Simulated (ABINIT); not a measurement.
# AlAs (F-43m): G0W0 with ABINIT, start to end

Aim: the G0W0 gap of AlAs (F-43m) on LDA, step by step.

Method: LDA and many-body steps on it, plane waves, in ABINIT 10.8.3.

**The experiments to reproduce.**

- Gap 3.018 eV: lowest direct gap at Gamma; earlier measurement quoted from literature, technique not stated; 300 K; bulk crystal (pure AlAs, literature value used as model input) (quoted in “Simultaneous Measurement of Mid-Infrared Refractive Indices in Thin-Film Heterostructures: Methodology and Results for GaAs/AlGaAs”, 2023, arxiv:2301.08293).

Most raw output is cut from this account.

## (1) Starting point

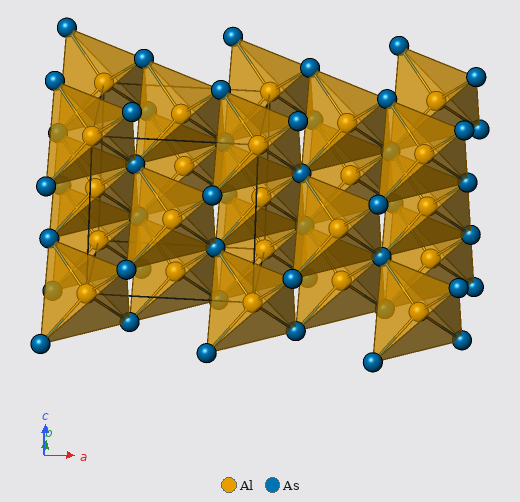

The cell as given, slightly off an axis (aluminium orange, arsenic blue). 2×1×1 cells are drawn. This picture shows the conventional cell, with its axes. Some periodic images of atoms are drawn too.

Coordinates:

```cif
data_structure
_symmetry_space_group_name_H-M 'P 1'
_symmetry_Int_Tables_number 1
_cell_length_a 4.0028
_cell_length_b 4.0028
_cell_length_c 4.0028
_cell_angle_alpha 60.000
_cell_angle_beta 60.000
_cell_angle_gamma 60.000
_cell_volume 45.35
loop_
_atom_site_label
_atom_site_type_symbol
_atom_site_fract_x
_atom_site_fract_y
_atom_site_fract_z
_atom_site_occupancy
Al1 Al 0.00000 0.00000 0.00000 1
As2 As 0.25000 0.25000 0.25000 1
```

The cell and positions come from the Crystallography Open Database and are kept as given unless a step says otherwise.

## (2) Ground state

This step: ABINIT 10.8.3; DFT, LDA, plane waves, norm-conserving pseudopotentials.

The ground-state density comes first.

run.abi

```
acell 3*1.0 Angstrom
rprim 
  0.000000000000 2.830400000000 2.830400000000
  2.830400000000 0.000000000000 2.830400000000
  2.830400000000 2.830400000000 -0.000000000000
ntypat 2
znucl 13 33
natom 2
typat 1 2
xred 
  0.000000000000 0.000000000000 0.000000000000
  0.250000000000 0.250000000000 0.250000000000
pp_dirpath "pseudos"
pseudos "Al.upf, As.upf"
ecut 34
ngkpt 6 6 6
nshiftk 1
shiftk 0 0 0
kptopt 1
chksymbreak 0
nband 14
occopt 1
tolvrs 1e-10
nstep 60
prtwf 0
optforces 0
optstress 0
indata_prefix "in"
outdata_prefix "out"
tmpdata_prefix "tmp"
```

The run is started by

```sh
OMP_NUM_THREADS=1 mpirun -n 4 abinit run.abi > log
```

Wall time 7 s (4 MPI ranks of Arm Neoverse V2, shared host); peak memory 0.29 GiB; 28 s of CPU time.

This step gave:

```yaml
total_energy: -2948.7388 eV
gap: 1.351 eV
k_of_the_valence_top: 0, 0, 0
k_of_the_conduction_bottom: 0.5, 0.5, 0
least_direct_gap: 1.835 eV
```

The gap is indirect, with the least direct gap 0.48 eV higher.

## (3) Bands along the symmetry lines

Levels along a band path, at the cheap level, show where the edges lie and whether the meshes to come will hold them.

run.abi

```
acell 3*1.0 Angstrom
rprim 
  0.000000000000 2.830400000000 2.830400000000
  2.830400000000 0.000000000000 2.830400000000
  2.830400000000 2.830400000000 -0.000000000000
ntypat 2
znucl 13 33
natom 2
typat 1 2
xred 
  0.000000000000 0.000000000000 0.000000000000
  0.250000000000 0.250000000000 0.250000000000
pp_dirpath "pseudos"
pseudos "Al.upf, As.upf"
ecut 34
iscf -2
irdden 1
kptopt 0
nkpt 50
kpt 
  0.00000000 0.00000000 0.00000000
  -0.06250000 -0.06250000 0.00000000
  -0.12500000 -0.12500000 0.00000000
  -0.18750000 -0.18750000 0.00000000
  -0.25000000 -0.25000000 0.00000000
  -0.31250000 -0.31250000 0.00000000
  -0.37500000 -0.37500000 0.00000000
  -0.43750000 -0.43750000 0.00000000
  -0.50000000 -0.50000000 0.00000000
  -0.48437500 -0.48437500 0.03125000
  -0.46875000 -0.46875000 0.06250000
  -0.45312500 -0.45312500 0.09375000
  -0.43750000 -0.43750000 0.12500000
  -0.42187500 -0.42187500 0.15625000
  -0.40625000 -0.40625000 0.18750000
  -0.39062500 -0.39062500 0.21875000
  -0.37500000 -0.37500000 0.25000000
  -0.37500000 0.00000000 0.37500000
  -0.32812500 0.00000000 0.32812500
  -0.28125000 0.00000000 0.28125000
  -0.23437500 0.00000000 0.23437500
  -0.18750000 0.00000000 0.18750000
  -0.14062500 0.00000000 0.14062500
  -0.09375000 0.00000000 0.09375000
  -0.04687500 0.00000000 0.04687500
  0.00000000 0.00000000 0.00000000
  0.00000000 0.00000000 0.06250000
  0.00000000 0.00000000 0.12500000
  0.00000000 0.00000000 0.18750000
  0.00000000 0.00000000 0.25000000
  0.00000000 0.00000000 0.31250000
  0.00000000 0.00000000 0.37500000
  0.00000000 0.00000000 0.43750000
  -0.00000000 -0.00000000 0.50000000
  -0.06250000 -0.03125000 0.46875000
  -0.12500000 -0.06250000 0.43750000
  -0.18750000 -0.09375000 0.40625000
  -0.25000000 -0.12500000 0.37500000
  -0.31250000 -0.15625000 0.34375000
  -0.37500000 -0.18750000 0.31250000
  -0.43750000 -0.21875000 0.28125000
  -0.50000000 -0.25000000 0.25000000
  -0.50000000 -0.28125000 0.21875000
  -0.50000000 -0.31250000 0.18750000
  -0.50000000 -0.34375000 0.15625000
  -0.50000000 -0.37500000 0.12500000
  -0.50000000 -0.40625000 0.09375000
  -0.50000000 -0.43750000 0.06250000
  -0.50000000 -0.46875000 0.03125000
  -0.50000000 -0.50000000 0.00000000
istwfk *1
nband 16
nbdbuf 2
tolwfr 1e-08
nstep 40
prtwf 0
prtvol 0
indata_prefix "in"
outdata_prefix "out"
tmpdata_prefix "tmp"
```

It took 11 s on 4 MPI ranks; peak memory 0.28 GiB.

Numbers from this step:

```yaml
gap: 1.351 eV
k_of_the_valence_top: 0, 0, 0
k_of_the_conduction_bottom: -0.5, -0.5, 0
least_direct_gap: 1.835 eV
```

The gap is 1.351 eV, as in the run before at this level.

Electronic bands along the path, in eV, zero at the top of the highest filled band:

```tsv
point	band 6	band 7	band 8	band 9	band 10	band 11	band 12	band 13
Γ	-11.92	0.00	0.00	0.00	1.83	4.26	4.26	4.26
X	-9.97	-5.44	-2.17	-2.17	1.35	2.21	10.20	10.20
U	-10.00	-5.19	-3.43	-1.80	2.16	4.90	8.12	8.20
jump to K	-10.00	-5.19	-3.43	-1.80	2.16	4.90	8.12	8.20
Γ	-11.92	0.00	0.00	0.00	1.83	4.26	4.26	4.26
L	-10.51	-5.59	-0.82	-0.82	2.01	4.66	4.66	7.60
W	-9.94	-5.10	-3.19	-2.84	4.26	5.57	5.62	6.00
X	-9.97	-5.44	-2.17	-2.17	1.35	2.21	10.20	10.20
```

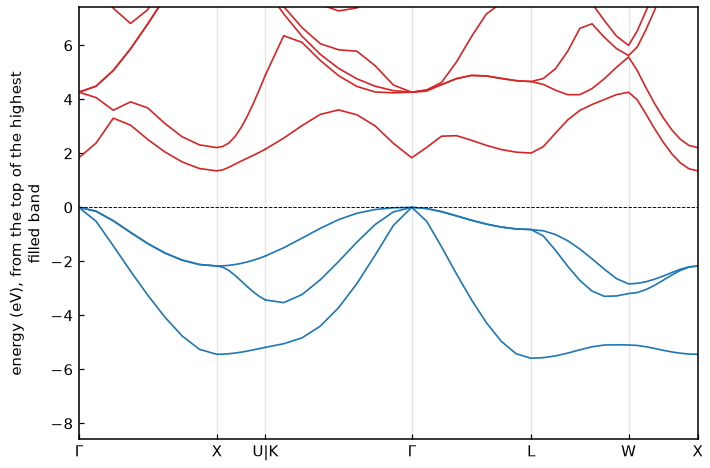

Electronic bands along the path; lines of filled and empty bands in two colours.

## (4) Empty states on the mesh, 4×4×4 mesh, 43 bands

The sums over transitions need many empty states on a uniform mesh; this step solves for them.

run.abi

```
acell 3*1.0 Angstrom
rprim 
  0.000000000000 2.830400000000 2.830400000000
  2.830400000000 0.000000000000 2.830400000000
  2.830400000000 2.830400000000 -0.000000000000
ntypat 2
znucl 13 33
natom 2
typat 1 2
xred 
  0.000000000000 0.000000000000 0.000000000000
  0.250000000000 0.250000000000 0.250000000000
pp_dirpath "pseudos"
pseudos "Al.upf, As.upf"
ecut 34
ngkpt 4 4 4
nshiftk 1
shiftk 0 0 0
kptopt 1
chksymbreak 0
iscf -2
irdden 1
istwfk *1
nband 43
nbdbuf 4
tolwfr 1e-09
nstep 60
prtvol 0
indata_prefix "in"
outdata_prefix "out"
tmpdata_prefix "tmp"
```

Elapsed: 9.2 s, on 4 MPI ranks; peak memory 0.27 GiB.

Numbers from this step:

```
gap                                                           : 1.351 eV
k of the valence top                                          : 0, 0, 0
k of the conduction bottom                                    : 0.5, 0.5, 0
least direct gap                                              : 1.835 eV
k points computed                                             : 8
lowest point of the top converged band, above the valence top : 35.02 eV
```

On this mesh the gap is 1.351 eV.

## (5) Screening, 4×4×4 mesh, 39 bands, screening to 106.1 eV

The RPA dielectric matrix is built and inverted for each q.

This step: RPA screening on LDA, plane waves, norm-conserving pseudopotentials.

run.abi: that of step 4 with these lines changed.

```diff
@@ -20,10 +20,11 @@
 chksymbreak 0
-iscf -2
-irdden 1
 istwfk *1
-nband 43
-nbdbuf 4
-tolwfr 1e-09
-nstep 60
-prtvol 0
+occopt 1
+irdwfk 1
+optdriver 3
+nband 39
+ecuteps 3.9
+inclvkb 2
+awtr 1
+symchi 1
 indata_prefix "in"
```

Run time: 5.9 s. Hardware: 4 MPI ranks; peak memory 0.48 GiB; 23 s of CPU time.

Numbers from this step:

| Item | Value |
| --- | --- |
| ε∞ with local fields, on this mesh, along the program's q direction | 15.76 |
| the same without local fields | 17.67 |
| plasma frequency | 23.39 eV |
| plane waves in the screening matrix | 113 |

Local fields lower ε∞ by 11 %. On a Γ-centred mesh this coarse the value itself is usually too large, while a short band sum pulls it down.

## (6) Self-energy, 4×4×4 mesh, 39 bands, screening to 106.1 eV

The self-energy is evaluated for the states that the input lists, and the levels follow from it, in one-shot runs by the linearised quasiparticle equation.

This step: G0W0 on LDA, plane waves, norm-conserving pseudopotentials.

run.abi: that of step 5 with these lines changed.

```diff
@@ -23,8 +23,17 @@
 irdwfk 1
-optdriver 3
+optdriver 4
 nband 39
+gwcalctyp 0
+ecutsigx 34
+symsigma 1
+nkptgw 2
+kptgw 
+  0.0000000000 0.0000000000 0.0000000000
+  0.5000000000 0.5000000000 0.0000000000
+bdgw 
+  7 13
+  8 11
 ecuteps 3.9
-inclvkb 2
-awtr 1
-symchi 1
+irdscr 1
+ppmodel 1
 indata_prefix "in"
```

Elapsed: 3.2 s, on 4 MPI ranks; peak memory 0.5 GiB.

Numbers from this step:

```
G0W0 gap on the points computed              : 2.2 eV
starting gap on the mesh                     : 1.351 eV
k of the valence top                         : 0, 0, 0
k of the conduction bottom                   : 0.5, 0.5, 0
Z at the valence top                         : 0.785
Z at the conduction bottom                   : 0.801
least direct G0W0 gap on the computed points : 2.879 eV
```

The gap on the mesh goes from 1.35 eV to 2.20 eV, a correction of +0.85 eV.

Limits: finite bands, cutoff and mesh; exchange with frozen shells missing; no spin-orbit coupling; coarse k mesh. v1 is the top filled band, c1 the lowest empty one. The levels before and after the correction (eV, zero at the valence-band top of each column):

```tsv
	conduction bottom	valence top
Kohn-Sham	1.35	0.00
G0W0	2.20	0.00
```

```tsv
	level	energy (eV)
Kohn-Sham	Γ v3-v1	0.000
Kohn-Sham	Γ c1	1.835
Kohn-Sham	Γ c2-c4	4.264
Kohn-Sham	(0.5 0.5 0) v2-v1	-2.173
Kohn-Sham	(0.5 0.5 0) c1	1.351
Kohn-Sham	(0.5 0.5 0) c2	2.213
G0W0	Γ v3-v1	0.000
G0W0	Γ c1	2.879
G0W0	Γ c2-c4	5.259
G0W0	(0.5 0.5 0) v2-v1	-2.297
G0W0	(0.5 0.5 0) c1	2.200
G0W0	(0.5 0.5 0) c2	3.175
```

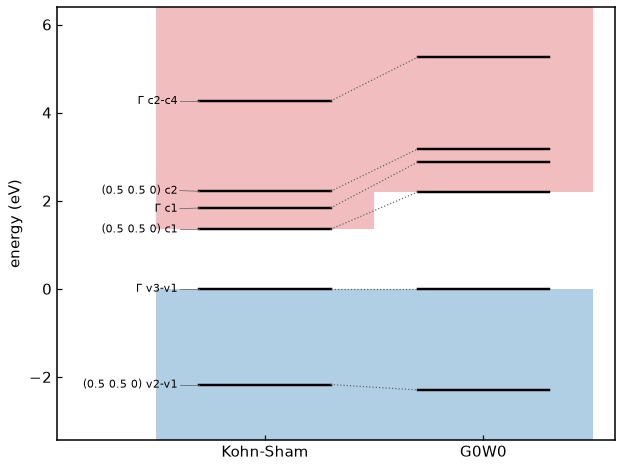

Levels before and after the correction. Shaded: valence and conduction bands.

## (7) Where the time went

Times are wall times on 4 MPI ranks of Arm Neoverse V2, shared host, good to a factor of about two.

```tsv
step	time	share	memory (GiB)
ground state	7 s	20 %	0.29
bands along the symmetry lines	11 s	30 %	0.28
empty states on the mesh	9.2 s	26 %	0.27
screening	5.9 s	16 %	0.48
self-energy	3.2 s	9 %	0.5
```

## (8) Summary of results

- LDA gap: 1.35 eV, indirect
- G0W0 gap on the mesh: 2.20 eV
- GW settings: 4×4×4 mesh, 39 bands, screening to 106.1 eV, Godby-Needs plasmon pole
- known limits: not at the basis limit; exchange with frozen shells missing; no spin-orbit coupling; coarse k mesh

**Reading.** G0W0 moves the gap on the mesh from 1.35 eV to 2.20 eV (+0.85 eV), with Z of 0.79 and 0.80 at the edges. Local fields lower the RPA ε∞ on this mesh from 17.67 to 15.76; a Γ-centred mesh this coarse tends to raise both, most where the direct gap is narrow, while a short band sum lowers them. Only 2 of the mesh's irreducible points were corrected, so a valley elsewhere could overtake. Against experiment, by G0W0@LDA: the direct gap of 2.88 eV lies −0.14 eV from the measured 3.018 eV (direct, 300 K, quoted 2023). An exciton line or allowed optical edge lies below the quasiparticle gap by the binding energy; a forbidden edge can push the onset above it. The calculation has static nuclei and no excitons; a measured gap holds zero-point and thermal motion, which mostly lowers it. Bands and cutoff are finite, so the gap is not at the basis limit. The miss can reach some tenths of an eV and take either sign; the mesh is an error of its own. In the G0W0 run levels were corrected at 2 k points alone, so a gap called «on the mesh» is the least over those, and an edge elsewhere would be missed. The 4×4×4 mesh is coarse for this cell, which bears on the long-range parts of exchange and screening. The norm-conserving file of at least one element keeps a d shell over frozen s and p shells of the same row. Exchange with those shells is missing from the self-energy, an error of 0.3 to 0.9 eV in cases checked, whose sign depends on which edge lies on those atoms. The many-body steps are scalar-relativistic: spin-orbit coupling is not in them.

[Paths, hosts, dates, memory and timing lines, banners, echoed tables and standing remarks are left out of the program output.]

[Logs are printed without paths, hosts, clocks, repeated set-up lines and the standing remarks that a program may print on its own settings, such as how far it seeks lower states.]

[Runs of the session that timed out or met a known fault of the program may be left out.]

[Hosts, paths, dates, database ids (printed as entryN), source tags and the programs' standing remarks are cut or masked in the printed files.]

[G0W0 gaps are taken among the corrected bands and points alone; a level outside them can change the order at an edge.]

[Where the unnamed code stands beside ABINIT at settings called matched, ABINIT's density can come from a denser mesh and the files from another edition; pairs whose starting gaps differed by over 0.03 eV were left out, so agreement reads better than it is.]
